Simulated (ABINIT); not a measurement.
Two runs on Cs2Se (R-3m).

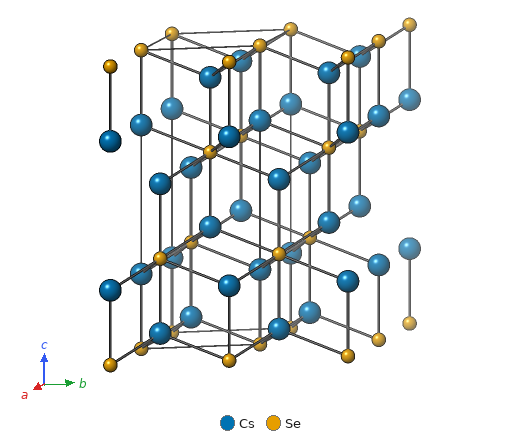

The structure (caesium blue, selenium orange). 2×2×1 conventional cells are drawn. Some periodic images of atoms are drawn too.

The structure is trigonal, space group R-3m (No. 166). The conventional cell has a = 5.978 Å, b = 5.978 Å, c = 14.614 Å, α = 90.00°, β = 90.00°, γ = 120.00°. Nearest to Cs lie 4 Se at 3.66 Å. Se has 8 Cs at 3.66 Å nearest. Farther neighbours and most contacts between anions are not listed.

```xyz
3
Lattice="2.9889 1.7257 4.8714 -2.9889 1.7257 4.8714 0.0000 -3.4513 4.8714" Properties=species:S:1:pos:R:3 pbc="T T T"
Cs    0.0000    0.0000   10.9526
Cs    0.0000    0.0000    3.6616
Se    0.0000    0.0000    0.0000
```

The cell and positions are those that the Materials Project relaxed with its own functionals (PBE, PBE+U or r2SCAN), kept fixed. Spin-orbit coupling is left out unless a run names it.

The first (ABINIT, G0W0 on LDA, norm-conserving files, 2×2×2 mesh, 120 bands, screening to 106.1 eV, Godby-Needs plasmon pole) moved the gap on the mesh from 1.54 eV to 2.48 eV.

Q: What gap does the second give (ABINIT, evGW on LDA, norm-conserving files, 2×2×2 mesh, 120 bands, screening to 106.1 eV, Godby-Needs plasmon pole, carried to self-consistency)?

2.93 eV, that is +0.44 eV from the first. Updating W too weakens the screening and widens the gap further.

The 2×2×2 mesh is coarse for this cell, which bears on the long-range parts of exchange and screening.

In the updated screening the q = 0 part is built from Kohn-Sham bands under a rigid shift, the other q from the quasiparticle levels.

Wall times in the study that this comes from, which may hold more runs than are used here (ABINIT, LDA, Cs2Se, 3 atoms, cutoff 48 Ha), all on 4 MPI ranks of Arm Neoverse V1, shared host:

| run | k-mesh | bands | screening cutoff | frequencies | runs | wall time |
| --- | --- | --- | --- | --- | --- | --- |
| SCF | 4×4×4 | – | – | – | 1 | 2 min |
| states at fixed density | 2×2×2 | 132 | – | – | 1 | 94 s |
| screening | 2×2×2 | 120 | 3.9 Ha | plasmon pole | 1 | 41 s |
| G0W0 self-energy | 2×2×2 | 120 | 3.9 Ha | plasmon pole | 1 | 14 s |
| screening, one cycle | 2×2×2 | 120 | 3.9 Ha | plasmon pole | 6 | 16 to 30 s each |
| evGW self-energy, one cycle | 2×2×2 | 120 | 3.9 Ha | plasmon pole | 3 | 75 s each |

Each time is that of one step. Some steps read the files of earlier runs, which need not all be listed here.

[Paths, hosts, dates, memory and timing lines, banners, echoed tables and standing remarks are left out of the program output.]

[Logs are printed without paths, hosts, clocks, repeated set-up lines and the standing remarks that a program may print on its own settings, such as how far it seeks lower states.]

[Runs of the session that timed out or met a known fault of the program may be left out.]

[Hosts, paths, dates, database ids (printed as entryN), source tags and the programs' standing remarks are cut or masked in the printed files.]

[G0W0 gaps are taken among the corrected bands and points alone; a level outside them can change the order at an edge.]

[Where the unnamed code stands beside ABINIT at settings called matched, ABINIT's density can come from a denser mesh and the files from another edition; pairs whose starting gaps differed by over 0.03 eV were left out, so agreement reads better than it is.]
